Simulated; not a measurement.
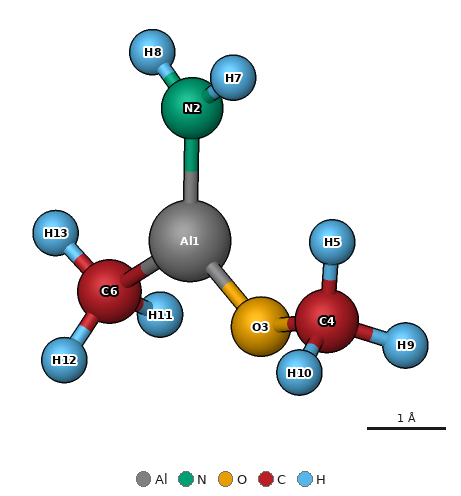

*The input geometry (ball-and-stick view, seen at a tilt; atoms are numbered from 1 in the order of the input). Sticks mark near contacts.*

Run report: C$_{2}$H$_{8}$AlNO, nudged elastic band

C$_{2}$H$_{8}$AlNO, computed with RKS PBE0-D4/def2-SVP.

Figures and captions count atoms from 1; the log counts them from 0 in places.

**The input**
```yaml
crystal:
  periodic: [false, false, false]
  atoms:
    - {symbol: Al, position_ang: [0.154369, 0.454295, -0.110796]}
    - {symbol: N, position_ang: [1.839640, 0.195981, 0.365363]}
    - {symbol: O, position_ang: [-0.945934, -0.819162, 0.057174]}
    - {symbol: C, position_ang: [-0.882105, -2.134885, 0.508026]}
    - {symbol: H, position_ang: [0.113368, -2.412952, 0.881124]}
    - {symbol: C, position_ang: [-0.477997, 2.143558, -0.825248]}
    - {symbol: H, position_ang: [2.224665, -0.659560, 0.730025]}
    - {symbol: H, position_ang: [2.559378, 0.896935, 0.302066]}
    - {symbol: H, position_ang: [-1.139431, -2.829780, -0.299660]}
    - {symbol: H, position_ang: [-1.597053, -2.293384, 1.323430]}
    - {symbol: H, position_ang: [-0.708304, 2.055659, -1.891166]}
    - {symbol: H, position_ang: [-1.398980, 2.460174, -0.328391]}
    - {symbol: H, position_ang: [0.258283, 2.943021, -0.711946]}
basis:
  gaussian: {orbitals: def2-SVP}
hamiltonian: {xc: pbe0, dispersion: d4}
neb:
  images: 5
  climbing: true
  max_iterations: 40
  initial_path: idpp
  final_atoms:
    - {symbol: Al, position_ang: [-0.354540, 0.017470, -0.061280]}
    - {symbol: N, position_ang: [1.632222, -0.288007, 0.272945]}
    - {symbol: O, position_ang: [-0.692082, -1.532772, -0.784943]}
    - {symbol: C, position_ang: [-1.157440, -1.561661, 0.615187]}
    - {symbol: H, position_ang: [1.685286, -1.269652, 0.006186]}
    - {symbol: C, position_ang: [-0.568840, 1.871317, -0.628001]}
    - {symbol: H, position_ang: [2.278644, 0.238361, -0.305593]}
    - {symbol: H, position_ang: [1.928496, -0.201993, 1.238811]}
    - {symbol: H, position_ang: [-0.653857, -2.334301, 1.206245]}
    - {symbol: H, position_ang: [-2.239299, -1.699749, 0.684689]}
    - {symbol: H, position_ang: [-0.004712, 2.085797, -1.541784]}
    - {symbol: H, position_ang: [-1.618044, 2.094659, -0.838818]}
    - {symbol: H, position_ang: [-0.235934, 2.580431, 0.136356]}
```

Hardware: 8 threads of Oxide Virtual Turin-like, 27 GiB of memory available, shared host.

Run as:
```bash
dft run in.yaml --threads 8 --pin off --events-out ev --progress --plain --max-ram 19148MiB
```

**The program's output**
```
Functional definition: PBE0
  name "PBE0"
  cite "Adamo & Barone, J. Chem. Phys. 110, 6158 (1999) doi:10.1063/1.478522"
  cite "Perdew, Burke & Ernzerhof, Phys. Rev. Lett. 77, 3865 (1996) doi:10.1103/PhysRevLett.77.3865"
  parent pbe
  parameter a = 0.25
  parameter kappa = 0.804
  parameter beta = 0.06672455060314922
  exchange = (1 - a)*pbe_x(kappa = kappa, mu = beta*pi^2/3) + a*exact_x
  correlation = pbe_c(beta = beta)
1228 factors; integrals over basis functions are off by at most 3.4e-4 eV
mean field evaluation 1: about -12311.2498 eV, gradient 8.0e1 eV
mean field evaluation 2: about -12300.9429 eV, gradient 1.0e2 eV
mean field evaluation 4: about -12324.6295 eV, gradient 4.2e0 eV
mean field evaluation 8: about -12324.6947 eV, gradient 4.3e-2 eV
mean field -12324.69468859 eV, -452.9241758277 hartree, gradient 1.1e-5 eV, S^2 0.000000; 0 other end points of the search recorded, 0 dependent functions left out
the calculation of the forces begins
reference -12324.69472024 eV, -452.9241769906 hartree; 24, 24 occupied and 90, 90 virtual orbitals, 1228 factors
1229 factors; integrals over basis functions are off by at most 1.1e-3 eV
mean field evaluation 16: about -12310.0124 eV, gradient 7.6e1 eV
mean field -12322.90546757 eV, -452.8584231680 hartree, gradient 2.3e-5 eV, S^2 0.000000; 0 other end points of the search recorded, 0 dependent functions left out
[... from here on the field's lines of each further geometry are left out, up to the last ...]
WARN: NEB end point (image 0): max|allowed force component| = 5.635e-1 eV/Å (the criterion of neb.relax_end_points is 1.000e-2). That is over neb.f_tol: it is no minimum, so the barrier can be far off. Relax it first
WARN: NEB end point (image 6): max|allowed force component| = 4.565e-1 eV/Å (the criterion of neb.relax_end_points is 1.000e-2). That is over neb.f_tol: it is no minimum, so the barrier can be far off. Relax it first
NEB iter   1: max|band force component| = 4.578e0 eV/Å  barrier→ = 5.7154 eV  barrier← = 3.9376 eV  Δτ_max = 0.2000 Å  (190 SCF iters)
NEB iter   2: max|band force component| = 3.406e0 eV/Å  barrier→ = 4.4064 eV  barrier← = 2.6285 eV  Δτ_max = 0.2000 Å  (148 SCF iters)
NEB iter   3: max|band force component| = 1.785e1 eV/Å  barrier→ = 3.6122 eV  barrier← = 1.8344 eV  Δτ_max = 0.1013 Å  (153 SCF iters)
NEB iter   4: max|band force component| = 2.878e0 eV/Å  barrier→ = 2.7614 eV  barrier← = 0.9835 eV  Δτ_max = 0.2000 Å  (146 SCF iters)
NEB iter   5: max|band force component| = 4.741e0 eV/Å  barrier→ = 2.6700 eV  barrier← = 0.8921 eV  Δτ_max = 0.1001 Å  (142 SCF iters)
NEB iter   6: max|band force component| = 9.251e-1 eV/Å  barrier→ = 2.2468 eV  barrier← = 0.4689 eV  Δτ_max = 0.2000 Å  (140 SCF iters)
NEB iter   7: max|band force component| = 7.308e-1 eV/Å  barrier→ = 2.1223 eV  barrier← = 0.3444 eV  CI = image 4  Δτ_max = 0.1974 Å  (138 SCF iters)
NEB iter   8: max|band force component| = 8.961e-1 eV/Å  barrier→ = 2.2894 eV  barrier← = 0.5115 eV  CI = image 4  Δτ_max = 0.1001 Å  (140 SCF iters)
NEB iter   9: max|band force component| = 8.078e-1 eV/Å  barrier→ = 2.3606 eV  barrier← = 0.5827 eV  CI = image 4  Δτ_max = 0.1591 Å  (142 SCF iters)
NEB iter  10: max|band force component| = 7.301e-1 eV/Å  barrier→ = 2.4776 eV  barrier← = 0.6997 eV  CI = image 4  Δτ_max = 0.2000 Å  (140 SCF iters)
NEB iter  11: max|band force component| = 9.216e-1 eV/Å  barrier→ = 2.6255 eV  barrier← = 0.8476 eV  CI = image 4  Δτ_max = 0.0985 Å  (141 SCF iters)
NEB iter  12: max|band force component| = 1.674e-1 eV/Å  barrier→ = 2.5736 eV  barrier← = 0.7958 eV  CI = image 4  Δτ_max = 0.0832 Å  (143 SCF iters)
NEB iter  13: max|band force component| = 1.017e-1 eV/Å  barrier→ = 2.5673 eV  barrier← = 0.7894 eV  CI = image 4  Δτ_max = 0.0553 Å  (142 SCF iters)
NEB iter  14: max|band force component| = 5.738e-2 eV/Å  barrier→ = 2.5647 eV  barrier← = 0.7868 eV  CI = image 4  Δτ_max = 0.0273 Å  (143 SCF iters)
the calculation of the forces begins
reference -12322.87811581 eV, -452.8574180093 hartree; 24, 24 occupied and 90, 90 virtual orbitals, 1229 factors
these checks for a lower state are left out or cut short: stability, starts, cluster_reference, orbital_swaps, neighbouring_geometries, increment
1228 factors; integrals over basis functions are off by at most 1.1e-3 eV
mean field -12322.16487189 eV, -452.8312067787 hartree, gradient 1.1e-6 eV, S^2 0.000000; 0 other end points of the search recorded, 0 dependent functions left out
the calculation of the forces begins
reference -12322.16490318 eV, -452.8312079284 hartree; 24, 24 occupied and 90, 90 virtual orbitals, 1228 factors
NEB iter  15: max|band force component| = 2.812e-2 eV/Å  barrier→ = 2.5639 eV  barrier← = 0.7860 eV  CI = image 4  CI's point: of a kind that is not told: the force calls were inconclusive, a negative curvature could not be distinguished from the path's own, the only one lies far off the path, or fixed occupations may fill a level only in part  Δτ_max = 0.0000 Å  (1057 SCF iters)
```

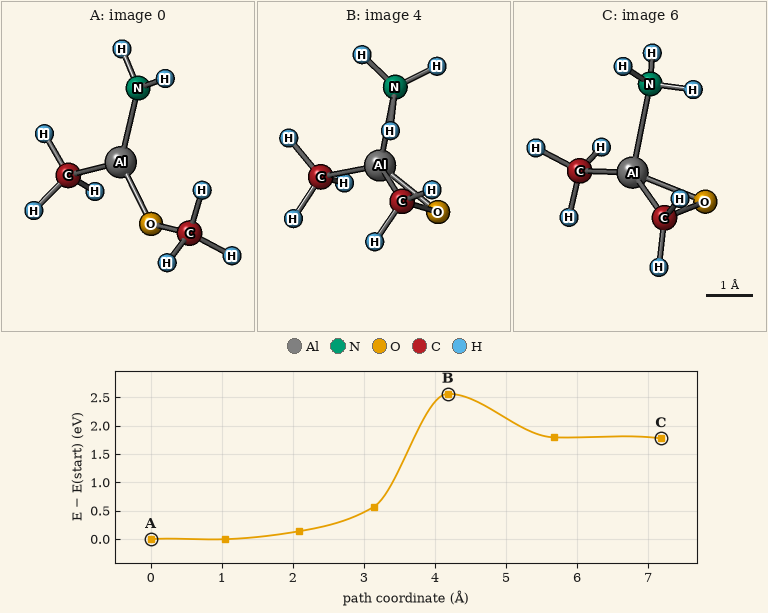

*Images of the last band (counted from 0; ball-and-stick, seen at a tilt) above the energy along the path; the line is a cubic interpolation that uses the forces.*

The highest image is number 4, 2.564 eV above the start and 0.786 eV above the end (the climbing image); the end lies 1.778 eV above the start. The path is 7.18 Å long. The band converged in 15 iterations. The end points carry forces over 0.1 eV/Å, so they aren't fully relaxed minima and the barriers are approximate.

```
Total energy: -12322.31673576 eV, -452.8367876730 hartree
Atom 0 at    -0.149169     0.149580    -0.360443 Å, force    -0.018896     0.017817    -0.019539 eV/Å
Atom 1 at     1.540032    -0.711854    -0.022813 Å, force    -0.003594    -0.010698    -0.020698 eV/Å
Atom 2 at    -1.227869    -1.157502    -0.721930 Å, force     0.007478    -0.003204     0.004619 eV/Å
Atom 3 at    -0.959756    -1.387921     0.692222 Å, force     0.003409     0.001687     0.004850 eV/Å
Atom 4 at     0.592547    -1.159486     0.705977 Å, force     0.008899     0.007059     0.022739 eV/Å
Atom 5 at    -0.328238     2.070205    -0.550410 Å, force    -0.006587    -0.003920     0.002384 eV/Å
Atom 6 at     1.948257    -1.359847    -0.695460 Å, force    -0.003334     0.002815     0.002653 eV/Å
Atom 7 at     2.280983    -0.276555     0.522620 Å, force    -0.011886    -0.010710     0.009949 eV/Å
Atom 8 at    -0.742989    -2.455239     0.889578 Å, force     0.005615    -0.004869    -0.005476 eV/Å
Atom 9 at    -1.812052    -1.105786     1.339109 Å, force     0.009426     0.001724    -0.001540 eV/Å
Atom 10 at    -0.483522     2.334584    -1.609846 Å, force     0.008131     0.004336    -0.001143 eV/Å
Atom 11 at    -1.209499     2.432528     0.003064 Å, force    -0.000135    -0.000879    -0.002713 eV/Å
Atom 12 at     0.551173     2.627193    -0.191668 Å, force     0.001475    -0.001157     0.003914 eV/Å
Dipole moment:     0.824602     0.283655     0.130591 e Å
```

**The last band as extended XYZ (Å, eV, eV/Å)**
```
13
Properties=species:S:1:pos:R:3:forces:R:3 image=0 energy=-12324.88063
Al    0.1544    0.4543   -0.1108    0.1458   0.3386  -0.0846
N     1.8396    0.1960    0.3654   -0.2688   0.0326  -0.0711
O    -0.9459   -0.8192    0.0572   -0.1784  -0.4824   0.1213
C    -0.8821   -2.1349    0.5080   -0.0750   0.5635  -0.2029
H     0.1134   -2.4130    0.8811    0.2517  -0.1156   0.1083
C    -0.4780    2.1436   -0.8252    0.1011  -0.2159   0.1001
H     2.2247   -0.6596    0.7300    0.1501  -0.2587   0.1171
H     2.5594    0.8969    0.3021    0.2426   0.2071  -0.0088
H    -1.1394   -2.8298   -0.2997   -0.0706  -0.2390  -0.1868
H    -1.5971   -2.2934    1.3234   -0.1874  -0.1023   0.2260
H    -0.7083    2.0557   -1.8912   -0.0601  -0.0339  -0.2853
H    -1.3990    2.4602   -0.3284   -0.2474   0.0794   0.1405
H     0.2583    2.9430   -0.7119    0.1964   0.2268   0.0262
13
Properties=species:S:1:pos:R:3:forces:R:3 image=1 energy=-12324.88281
Al    0.1972    0.4267   -0.2228   -0.0079  -0.0024   0.0127
N     1.9096    0.0579    0.0586   -0.0001   0.0068   0.0016
O    -0.9312   -0.8349   -0.0118   -0.0037   0.0173   0.0226
C    -0.9543   -2.0644    0.6229   -0.0007  -0.0074   0.0045
H    -0.0972   -2.2145    1.3098   -0.0031  -0.0259   0.0008
C    -0.4570    2.1883   -0.7150    0.0044   0.0025  -0.0024
H     2.2830   -0.8681    0.2336    0.0052   0.0072   0.0140
H     2.6642    0.7338    0.0555    0.0080   0.0090  -0.0182
H    -0.9397   -2.9008   -0.1011   -0.0075   0.0041  -0.0198
H    -1.8750   -2.1738    1.2248   -0.0035  -0.0210   0.0037
H    -0.5178    2.3115   -1.8088    0.0035  -0.0061  -0.0050
H    -1.4712    2.3446   -0.3145    0.0021   0.0094  -0.0049
H     0.1893    2.9937   -0.3312    0.0033   0.0065  -0.0095
13
Properties=species:S:1:pos:R:3:forces:R:3 image=2 energy=-12324.74176
Al    0.1861    0.3345   -0.4304    0.0085   0.0192   0.0150
N     1.8598   -0.1333   -0.0772    0.0130   0.0187  -0.0018
O    -0.9205   -0.9809   -0.4203    0.0073   0.0357   0.0755
C    -0.9304   -1.8875    0.6383   -0.0232  -0.0386   0.0047
H    -0.0468   -1.7722    1.2998   -0.0305  -0.0920   0.0442
C    -0.4426    2.1580   -0.6330    0.0099   0.0182  -0.0220
H     2.1845   -1.0927   -0.1354    0.0038   0.0116   0.0536
H     2.6187    0.4657    0.2211    0.0534   0.0660  -0.0781
H    -0.9285   -2.9334    0.2841   -0.0437  -0.0287  -0.0590
H    -1.8306   -1.7508    1.2660   -0.0229  -0.0643   0.0170
H    -0.5979    2.4325   -1.6888    0.0061   0.0108  -0.0158
H    -1.4134    2.2742   -0.1240    0.0123   0.0131  -0.0109
H     0.2616    2.8857   -0.2002    0.0061   0.0304  -0.0224
13
Properties=species:S:1:pos:R:3:forces:R:3 image=3 energy=-12324.31466
Al    0.1074    0.2250   -0.5263    0.1749   0.0705  -0.1365
N     1.7551   -0.3489   -0.1698    0.1696   0.1972  -0.1868
O    -1.0093   -1.0973   -0.6468    0.0878   0.1050   0.1526
C    -0.8944   -1.6479    0.6463    0.0022  -0.1501   0.0389
H     0.0802   -1.3394    1.1042   -0.4612  -0.1711   0.3171
C    -0.4143    2.0887   -0.5619    0.0212   0.0282  -0.0330
H     2.0768   -1.2609   -0.4761   -0.0024  -0.0393   0.1039
H     2.4259    0.0522    0.4726    0.1349   0.1518  -0.1561
H    -0.8429   -2.7474    0.6355   -0.1817  -0.1892  -0.1322
H    -1.7401   -1.3452    1.2930    0.0562  -0.0707   0.0727
H    -0.5597    2.4047   -1.6083   -0.0090   0.0630  -0.0137
H    -1.3581    2.2900   -0.0309    0.0110  -0.0450  -0.0068
H     0.3734    2.7263   -0.1315   -0.0035   0.0498  -0.0202
13
Properties=species:S:1:pos:R:3:forces:R:3 image=4 energy=-12322.31670
Al   -0.1492    0.1496   -0.3604   -0.0189   0.0178  -0.0195
N     1.5400   -0.7119   -0.0228   -0.0036  -0.0107  -0.0207
O    -1.2279   -1.1575   -0.7219    0.0075  -0.0032   0.0046
C    -0.9598   -1.3879    0.6922    0.0034   0.0017   0.0049
H     0.5925   -1.1595    0.7060    0.0089   0.0071   0.0227
C    -0.3282    2.0702   -0.5504   -0.0066  -0.0039   0.0024
H     1.9483   -1.3598   -0.6955   -0.0033   0.0028   0.0027
H     2.2810   -0.2766    0.5226   -0.0119  -0.0107   0.0099
H    -0.7430   -2.4552    0.8896    0.0056  -0.0049  -0.0055
H    -1.8121   -1.1058    1.3391    0.0094   0.0017  -0.0015
H    -0.4835    2.3346   -1.6098    0.0081   0.0043  -0.0011
H    -1.2095    2.4325    0.0031   -0.0001  -0.0009  -0.0027
H     0.5512    2.6272   -0.1917    0.0015  -0.0012   0.0039
13
Properties=species:S:1:pos:R:3:forces:R:3 image=5 energy=-12323.08573
Al   -0.3326    0.1383   -0.0049   -0.0099  -0.0002   0.0160
N     1.5050   -0.7548   -0.1025    0.0103  -0.0023   0.0074
O    -1.2618   -1.2392   -0.5659    0.0026  -0.0092   0.0055
C    -1.3446   -1.2149    0.8895   -0.0128   0.0081   0.0006
H     1.3578   -1.5743    0.4907    0.0314  -0.0114  -0.0127
C    -0.1781    2.0075   -0.5498    0.0020  -0.0014   0.0021
H     1.6998   -1.1053   -1.0423   -0.0095   0.0147  -0.0147
H     2.3354   -0.2663    0.2338   -0.0001   0.0063  -0.0093
H    -0.9216   -2.1240    1.3635   -0.0030   0.0096   0.0137
H    -2.3715   -1.0688    1.2661   -0.0229  -0.0061  -0.0083
H    -0.1494    2.1207   -1.6466    0.0132  -0.0067   0.0001
H    -1.0537    2.5729   -0.1909   -0.0007   0.0016  -0.0086
H     0.7153    2.5081   -0.1407   -0.0004  -0.0030   0.0082
13
Properties=species:S:1:pos:R:3:forces:R:3 image=6 energy=-12323.10275
Al   -0.3188    0.1370    0.0968    0.1525   0.3668  -0.0611
N     1.4000   -0.8259   -0.4236   -0.1715   0.1567   0.0438
O    -1.4052   -1.1998   -0.1747   -0.0643  -0.1992   0.1646
C    -1.1621   -1.0851    1.2763   -0.0448   0.0073  -0.4565
H     1.0225   -1.7646   -0.5411   -0.1021  -0.2221  -0.0354
C    -0.1909    1.9603   -0.5837    0.0312  -0.2536   0.0925
H     1.8360   -0.5427   -1.2951    0.1301   0.0479  -0.2338
H     2.1156   -0.8558    0.2941    0.1897  -0.0280   0.1951
H    -0.7071   -1.9890    1.6957    0.1529  -0.2640   0.1736
H    -2.0760   -0.8501    1.8276   -0.2685   0.0784   0.2212
H    -0.0723    1.9815   -1.6722    0.0235   0.0099  -0.2884
H    -1.0953    2.5275   -0.3484   -0.2457   0.1446   0.0695
H     0.6534    2.5066   -0.1517    0.2169   0.1551   0.1151
```

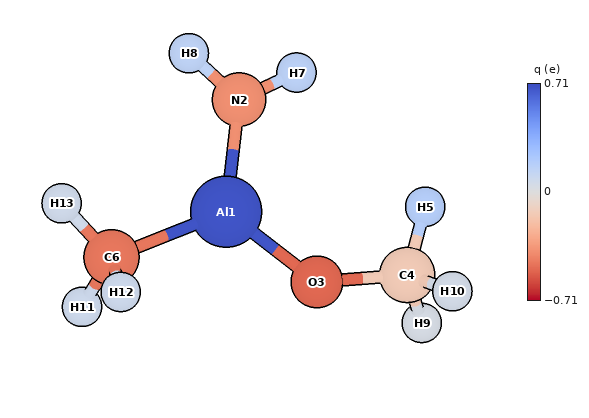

*Mulliken charges, as the colour of each atom (ball-and-stick view, seen at a tilt; atoms are numbered from 1 in the order of the input; Mulliken charges depend strongly on the basis).*

By element: Al +0.68, N −0.38, O −0.51, C −0.46 to −0.14 and H +0.04 to +0.19 e.

**Summary**

```json
{"quantity": "outcome", "value": "converged"}
{"quantity": "barrier, forward", "value": "2.564 eV"}
{"quantity": "barrier, backward", "value": "0.786 eV"}
{"quantity": "dipole moment (one image of the band)", "value": "4.24 D"}
{"quantity": "wall time", "value": "2.2 min (CPU time 10 min)"}
{"quantity": "peak memory", "value": "0.61 GiB"}
```
